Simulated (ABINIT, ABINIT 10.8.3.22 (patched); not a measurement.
# MgS (Niningerite): making up for missing bands

Wanted: gap and time of MgS (Niningerite) with truncated and completed band sums.

Method: PBE and many-body steps on it, plane waves, in ABINIT 10.8.3.22 (patched build).

### Step 1. Starting point

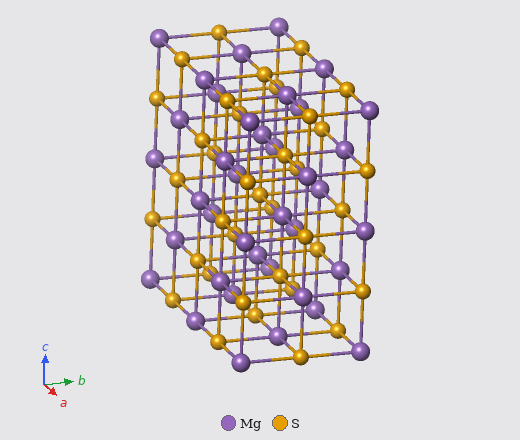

Start, viewed slightly off an axis; magnesium purple, sulfur orange. 2×1×2 cells are drawn. This picture shows the conventional cell, with its axes. Some periodic images of atoms are drawn too.

The cell and positions come from the Crystallography Open Database and are kept as given unless a step says otherwise.

### Step 2. Empty states on the mesh, 4×4×4 mesh, 60 bands

This step: ABINIT 10.8.3.22 (patched build); DFT, PBE, plane waves, norm-conserving pseudopotentials.

The sums over transitions need many empty states on a uniform mesh; this step solves for them.

run.abi

```
acell 3*1.0 Angstrom
rprim 
  0.000000000000 2.601650000000 2.601650000000
  2.601650000000 0.000000000000 2.601650000000
  2.601650000000 2.601650000000 0.000000000000
ntypat 2
znucl 12 16
natom 2
typat 1 2
xred 
  0.000000000000 0.000000000000 0.000000000000
  0.500000000000 0.500000000000 0.500000000000
pp_dirpath "pseudos"
pseudos "Mg.upf, S.upf"
ecut 38
ngkpt 4 4 4
nshiftk 1
shiftk 0 0 0
kptopt 1
chksymbreak 0
iscf -2
irdden 1
istwfk *1
nband 60
nbdbuf 4
tolwfr 1e-09
nstep 60
prtvol 0
indata_prefix "in"
outdata_prefix "out"
tmpdata_prefix "tmp"
```

Command:

```console
$ abinit run.abi > log
```

Numbers of over 12 decimals in the logs are rounded to 6 here.

What it wrote:

```text
.Version 10.8.3.22 of ABINIT. v10.8.2 released Aug 2026.

 Symmetries : space group Fm -3 m (#225); Bravais cF (face-center cubic)
[... echo of the input left out ...]
== DATASET  1 ==================================================================
-   mpi_nproc: 1, omp_nthreads: -1 (-1 if OMP is not activated)

--- !DatasetInfo
iteration_state: {dtset: 1, }
dimensions: {natom: 2, nkpt: 8, mband: 60, nsppol: 1, nspinor: 1, nspden: 1, mpw: 2698, }
cutoff_energies: {ecut:  38.0, pawecutdg:  -1.0, }
[...]
2.01358    2.01358    2.02281    2.02281    2.02281    2.07200    2.07957    2.07957
   2.07957    2.11608    2.11608    2.11608    2.19274    2.20400    2.20400    2.20400
   2.22312    2.22312    2.32882    2.32910
 prteigrs : prtvol=0 or 1, do not print more k-points.

== END DATASET(S) ==============================================================
================================================================================

 -outvars: echo values of variables after computation  --------
            nband          60
             nkpt           8
          spgroup         225
 [... the other variables as echoed above ...]

 Calculation completed.
```

It took 23 s on 1 MPI rank of Arm Neoverse V1, shared host; peak memory 0.08 GiB.

Numbers from this step:

```yaml
gap: 2.783 eV
k_of_the_valence_top: 0, 0, 0
k_of_the_conduction_bottom: 0.5, 0.5, 0
least_direct_gap: 3.711 eV
k_points_computed: 8
lowest_point_of_the_top_converged_band_above_the_valence_top: 55.6946 eV
```

On this mesh the gap is 2.783 eV.

The density comes from a self-consistent run that is not shown.

### Step 3. Screening, 4×4×4 mesh, 56 bands, screening to 152.4 eV

The RPA dielectric matrix is built and inverted for each q.

This step: RPA screening on PBE, plane waves, norm-conserving pseudopotentials.

run.abi: that of step 2 with these lines changed.

```diff
@@ -20,10 +20,11 @@
 chksymbreak 0
-iscf -2
-irdden 1
 istwfk *1
-nband 60
-nbdbuf 4
-tolwfr 1e-09
-nstep 60
-prtvol 0
+occopt 1
+irdwfk 1
+optdriver 3
+nband 56
+ecuteps 5.6
+inclvkb 2
+awtr 1
+symchi 1
 indata_prefix "in"
```

Command:

```console
$ abinit run.abi > log
```

What it wrote:

```text
.Version 10.8.3.22 of ABINIT. v10.8.2 released Aug 2026.

 Symmetries : space group Fm -3 m (#225); Bravais cF (face-center cubic)
[... echo of the input left out ...]
== DATASET  1 ==================================================================
-   mpi_nproc: 1, omp_nthreads: -1 (-1 if OMP is not activated)

--- !DatasetInfo
iteration_state: {dtset: 1, }
dimensions: {natom: 2, nkpt: 8, mband: 56, nsppol: 1, nspinor: 1, nspden: 1, mpw: 2698, }
cutoff_energies: {ecut:  38.0, pawecutdg:  -1.0, }
electrons: {nelect:   1.60000000E+01, charge:   0.00000000E+00, occopt:   1.00000000E+00, tsmear:   1.00000000E-02, }

 SCREENING: Calculation of the susceptibility and dielectric matrices

 Based on a program developped by R.W. Godby, V. Olevano, G. Onida, and L. Reining.
 Incorporated in ABINIT by V. Olevano, G.-M. Rignanese, and M. Torrent.
.Using double precision arithmetic ; gwpc =  8

[... cell and pseudopotentials left out ...]
--------------------------------------------------------------------------------

 ==== K-mesh for the wavefunctions ====
 Number of points in the irreducible wedge :     8
[... list of points left out ...]
 Together with 48 symmetry operations and time-reversal symmetry
 yields    64 points in the full Brillouin Zone.

 ==== Q-mesh for the screening function ====
 Number of points in the irreducible wedge :     8
[... list of points left out ...]
 Together with 48 symmetry operations and time-reversal symmetry
 yields    64 points in the full Brillouin Zone.

 setmesh: FFT mesh size selected  =    27x   27x   27
          total number of points  =        19683

 vcoul_init : cutoff-mode = AUXILIARY_FUNCTION
 q-points for optical limit:   1
     1)      0.000010    0.000020    0.000030

- screening: taking advantage of time-reversal symmetry
- Maximum band index for partially occupied states nbvw = 8
- Remaining bands to be divided among processors   nbcw = 48
- Number of bands treated by each node ~48

 Number of electrons calculated from density =   16.0000; Expected =   16.0000
 average of density, n =  0.067320
 r_s =    1.5249
 omega_plasma =   25.0282 [eV]

 calculating chi0 at frequencies [eV] :
  1    0.000000E+00    0.000000E+00
  2    0.000000E+00    2.502816E+01

--------------------------------------------------------------------------------
  q-point number  1        q = ( 0.000000, 0.000000, 0.000000) [r.l.u.]
--------------------------------------------------------------------------------
[... chi0 elements left out ...]
 For q-point:  0.000010 0.000020 0.000030
  dielectric constant =   6.0853
  dielectric constant without local fields =   7.0375

  Average fulfillment of the sum rule on Im[epsilon] for q-point    1 :     51.26  [%]
[... wings left out ...]
  q-point number  2        q = ( 0.250000, 0.000000, 0.000000) [r.l.u.]
--------------------------------------------------------------------------------
[... chi0 elements left out ...]
  Average fulfillment of the sum rule on Im[epsilon] for q-point    2 :     61.08  [%]

 [... 6 further q-points ...]
```

Run time: 25 s. Hardware: 1 MPI rank; peak memory 0.22 GiB.

Numbers from this step:

| Quantity | Value |
| --- | --- |
| ε∞ with local fields, on this mesh, along the program's q direction | 6.085 |
| the same without local fields | 7.037 |
| plasma frequency | 25.03 eV |
| plane waves in the screening matrix | 169 |

Local fields lower ε∞ by 14 %. On a Γ-centred mesh this coarse the value itself is usually too large, while a short band sum pulls it down.

### Step 4. 56 bands

The self-energy is evaluated for the states that the input lists, and the levels follow from it, in one-shot runs by the linearised quasiparticle equation.

This step: G0W0 on PBE, plane waves, norm-conserving pseudopotentials.

run.abi: that of step 3 with these lines changed.

```diff
@@ -23,8 +23,17 @@
 irdwfk 1
-optdriver 3
+optdriver 4
 nband 56
+gwcalctyp 0
+ecutsigx 38
+symsigma 1
+nkptgw 2
+kptgw 
+  0.0000000000 0.0000000000 0.0000000000
+  0.5000000000 0.5000000000 0.0000000000
+bdgw 
+  6 12
+  7 10
 ecuteps 5.6
-inclvkb 2
-awtr 1
-symchi 1
+irdscr 1
+ppmodel 1
 indata_prefix "in"
```

Command:

```console
$ abinit run.abi > log
```

What it wrote:

```text
.Version 10.8.3.22 of ABINIT. v10.8.2 released Aug 2026.

 Symmetries : space group Fm -3 m (#225); Bravais cF (face-center cubic)
[... echo of the input left out ...]
== DATASET  1 ==================================================================
-   mpi_nproc: 1, omp_nthreads: -1 (-1 if OMP is not activated)

--- !DatasetInfo
iteration_state: {dtset: 1, }
dimensions: {natom: 2, nkpt: 8, mband: 56, nsppol: 1, nspinor: 1, nspden: 1, mpw: 2698, }
cutoff_energies: {ecut:  38.0, pawecutdg:  -1.0, }
electrons: {nelect:   1.60000000E+01, charge:   0.00000000E+00, occopt:   1.00000000E+00, tsmear:   1.00000000E-02, }

 SIGMA: Calculation of the GW corrections

 Based on a program developped by R.W. Godby, V. Olevano, G. Onida, and L. Reining.
 Incorporated in ABINIT by V. Olevano, G.-M. Rignanese, and M. Torrent.
.Using double precision arithmetic ; gwpc =  8

[... cell and pseudopotentials left out ...]
--------------------------------------------------------------------------------

 ==== K-mesh for the wavefunctions ====
 Number of points in the irreducible wedge :     8
[... list of points left out ...]
 Together with 48 symmetry operations and time-reversal symmetry
 yields    64 points in the full Brillouin Zone.

 ==== Q-mesh for screening function ====
 Number of points in the irreducible wedge :     8
[... list of points left out ...]
 Together with 48 symmetry operations and time-reversal symmetry
 yields    64 points in the full Brillouin Zone.

 vcoul_init : cutoff-mode = AUXILIARY_FUNCTION
 q-points for optical limit:   1
     1)      0.000010    0.000020    0.000030
 setmesh: FFT mesh size selected  =    40x   40x   40
          total number of points  =        64000

 Number of electrons calculated from density =   16.0000; Expected =   16.0000
 average of density, n =  0.067320
 r_s =    1.5249
 omega_plasma =   25.0282 [eV]

 === KS Band Gaps ===
  >>>> For spin  1
   Minimum direct gap =   3.7112 [eV], located at k-point      :   0.0000  0.0000  0.0000
   Fundamental gap    =   2.7828 [eV], Top of valence bands at :   0.0000  0.0000  0.0000
                                       Bottom of conduction at :   0.5000  0.5000  0.0000
 SIGMA fundamental parameters:
 PLASMON POLE MODEL  1
 number of plane-waves for SigmaX                 2685
 number of plane-waves for SigmaC and W            169
 number of plane-waves for wavefunctions          2685
 number of bands                                    56
 number of independent spin polarizations            1
 number of spinorial components                      1
 number of k-points in IBZ                           8
 number of q-points in IBZ                           8
 number of symmetry operations                      48
 number of k-points in BZ                           64
 number of q-points in BZ                           64
 number of frequencies for dSigma/dE                 9
 frequency step for dSigma/dE [eV]                0.25
 number of omega for Sigma on real axis              0
 max omega for Sigma on real axis  [eV]           0.00
 zcut for avoiding poles [eV]                     0.10

 EPSILON^-1 parameters (SCR file):
 dimension of the eps^-1 matrix on file            169
 dimension of the eps^-1 matrix used               169
 number of plane-waves for wavefunctions          2685
 number of bands                                    56
 number of q-points in IBZ                           8
 number of frequencies                               2
 number of real frequencies                          1
 number of imag frequencies                          1

 matrix elements of self-energy operator (all in [eV])

 Perturbative Calculation

--- !SelfEnergy_ee
iteration_state: {dtset: 1, }
kpoint     : [   0.000,    0.000,    0.000, ]
spin       : 1
KS_gap     :    3.711
QP_gap     :    5.137
Delta_QP_KS:    1.426
data: !SigmaeeData |
     Band     E0 <VxcDFT>   SigX SigC(E0)      Z dSigC/dE  Sig(E)    E-E0       E
        6   4.279 -13.386 -16.440   2.000   0.785  -0.274 -14.214  -0.828   3.452
        7   4.279 -13.386 -16.440   2.000   0.785  -0.274 -14.214  -0.828   3.452
        8   4.279 -13.386 -16.440   2.000   0.785  -0.274 -14.214  -0.828   3.452
        9   7.991 -10.980  -6.301  -3.941   0.811  -0.233 -10.382   0.598   8.589
       10  12.231  -9.541  -4.457  -4.165   0.813  -0.230  -8.794   0.747  12.977
       11  12.231  -9.541  -4.457  -4.165   0.813  -0.230  -8.794   0.747  12.977
       12  12.231  -9.541  -4.457  -4.165   0.813  -0.230  -8.794   0.747  12.977

--- !SelfEnergy_ee
iteration_state: {dtset: 1, }
kpoint     : [   0.500,    0.500,    0.000, ]
spin       : 1
KS_gap     :    4.460
QP_gap     :    6.058
Delta_QP_KS:    1.598
data: !SigmaeeData |
     Band     E0 <VxcDFT>   SigX SigC(E0)      Z dSigC/dE  Sig(E)    E-E0       E
        7   2.602 -12.484 -16.090   2.368   0.781  -0.280 -13.452  -0.968   1.634
        8   2.602 -12.484 -16.090   2.368   0.781  -0.280 -13.452  -0.968   1.634
        9   7.062 -10.394  -6.090  -3.535   0.820  -0.220  -9.764   0.630   7.692
       10   8.689  -8.665  -4.411  -3.661   0.823  -0.214  -8.177   0.488   9.177

== END DATASET(S) ==============================================================
================================================================================

 -outvars: echo values of variables after computation  --------
           etotal      0.0000000000E+00
            nband          56
             nkpt           8
          spgroup         225
 [... the other variables as echoed above ...]

 Calculation completed.
```

Elapsed: 12 s, on 1 MPI rank; peak memory 0.24 GiB.

This step gave:

| Property | Result |
| --- | --- |
| G0W0 gap on the points computed | 4.24 eV |
| starting gap on the mesh | 2.783 eV |
| k of the valence top | 0, 0, 0 |
| k of the conduction bottom | 0.5, 0.5, 0 |
| Z at the valence top | 0.785 |
| Z at the conduction bottom | 0.82 |
| least direct G0W0 gap on the computed points | 5.137 eV |

The gap on the mesh goes from 2.78 eV to 4.24 eV, a correction of +1.46 eV.

### Step 5. Screening, 4×4×4 mesh, 16 bands, screening to 152.4 eV

This step: RPA screening on PBE, plane waves, norm-conserving pseudopotentials.

run.abi: that of step 4 with these lines changed.

```diff
@@ -23,17 +23,8 @@
 irdwfk 1
-optdriver 4
-nband 56
-gwcalctyp 0
-ecutsigx 38
-symsigma 1
-nkptgw 2
-kptgw 
-  0.0000000000 0.0000000000 0.0000000000
-  0.5000000000 0.5000000000 0.0000000000
-bdgw 
-  6 12
-  7 10
+optdriver 3
+nband 16
 ecuteps 5.6
-irdscr 1
-ppmodel 1
+inclvkb 2
+awtr 1
+symchi 1
 indata_prefix "in"
```

Command:

```console
$ abinit run.abi > log
```

What it wrote:

```text
.Version 10.8.3.22 of ABINIT. v10.8.2 released Aug 2026.

 Symmetries : space group Fm -3 m (#225); Bravais cF (face-center cubic)
[... echo of the input left out ...]
== DATASET  1 ==================================================================
-   mpi_nproc: 1, omp_nthreads: -1 (-1 if OMP is not activated)

--- !DatasetInfo
iteration_state: {dtset: 1, }
dimensions: {natom: 2, nkpt: 8, mband: 16, nsppol: 1, nspinor: 1, nspden: 1, mpw: 2698, }
cutoff_energies: {ecut:  38.0, pawecutdg:  -1.0, }
electrons: {nelect:   1.60000000E+01, charge:   0.00000000E+00, occopt:   1.00000000E+00, tsmear:   1.00000000E-02, }

 SCREENING: Calculation of the susceptibility and dielectric matrices

 Based on a program developped by R.W. Godby, V. Olevano, G. Onida, and L. Reining.
 Incorporated in ABINIT by V. Olevano, G.-M. Rignanese, and M. Torrent.
.Using double precision arithmetic ; gwpc =  8

[... cell and pseudopotentials left out ...]
--------------------------------------------------------------------------------

 ==== K-mesh for the wavefunctions ====
 Number of points in the irreducible wedge :     8
[... list of points left out ...]
 Together with 48 symmetry operations and time-reversal symmetry
 yields    64 points in the full Brillouin Zone.

 ==== Q-mesh for the screening function ====
 Number of points in the irreducible wedge :     8
[... list of points left out ...]
 Together with 48 symmetry operations and time-reversal symmetry
 yields    64 points in the full Brillouin Zone.

 setmesh: FFT mesh size selected  =    27x   27x   27
          total number of points  =        19683

 vcoul_init : cutoff-mode = AUXILIARY_FUNCTION
 q-points for optical limit:   1
     1)      0.000010    0.000020    0.000030

- screening: taking advantage of time-reversal symmetry
- Maximum band index for partially occupied states nbvw = 8
- Remaining bands to be divided among processors   nbcw = 8
- Number of bands treated by each node ~8

 Number of electrons calculated from density =   16.0000; Expected =   16.0000
 average of density, n =  0.067320
 r_s =    1.5249
 omega_plasma =   25.0282 [eV]

 calculating chi0 at frequencies [eV] :
  1    0.000000E+00    0.000000E+00
  2    0.000000E+00    2.502816E+01

--------------------------------------------------------------------------------
  q-point number  1        q = ( 0.000000, 0.000000, 0.000000) [r.l.u.]
--------------------------------------------------------------------------------
[... chi0 elements left out ...]
 For q-point:  0.000010 0.000020 0.000030
  dielectric constant =   5.9976
  dielectric constant without local fields =   6.9921

  Average fulfillment of the sum rule on Im[epsilon] for q-point    1 :     12.65  [%]
[... wings left out ...]
  q-point number  2        q = ( 0.250000, 0.000000, 0.000000) [r.l.u.]
--------------------------------------------------------------------------------
[... chi0 elements left out ...]
  Average fulfillment of the sum rule on Im[epsilon] for q-point    2 :     35.60  [%]

 [... 6 further q-points ...]
```

The job ended after 5.6 s (1 MPI rank; peak memory 0.14 GiB).

Numbers from this step:

```yaml
eps_infinity_with_local_fields_on_this_mesh_along_the_program_s_q_direction: 5.998
the_same_without_local_fields: 6.992
plasma_frequency: 25.03 eV
plane_waves_in_the_screening_matrix: 169
```

[end of part 1 of 2]

[Paths, hosts, dates, memory and timing lines, banners, echoed tables and standing remarks are left out of the program output.]

[Logs are printed without paths, hosts, clocks, repeated set-up lines and the standing remarks that a program may print on its own settings, such as how far it seeks lower states.]

[Runs of the session that timed out or met a known fault of the program may be left out.]

[Hosts, paths, dates, database ids (printed as entryN), source tags and the programs' standing remarks are cut or masked in the printed files.]

[G0W0 gaps are taken among the corrected bands and points alone; a level outside them can change the order at an edge.]

[Where the unnamed code stands beside ABINIT at settings called matched, ABINIT's density can come from a denser mesh and the files from another edition; pairs whose starting gaps differed by over 0.03 eV were left out, so agreement reads better than it is.]
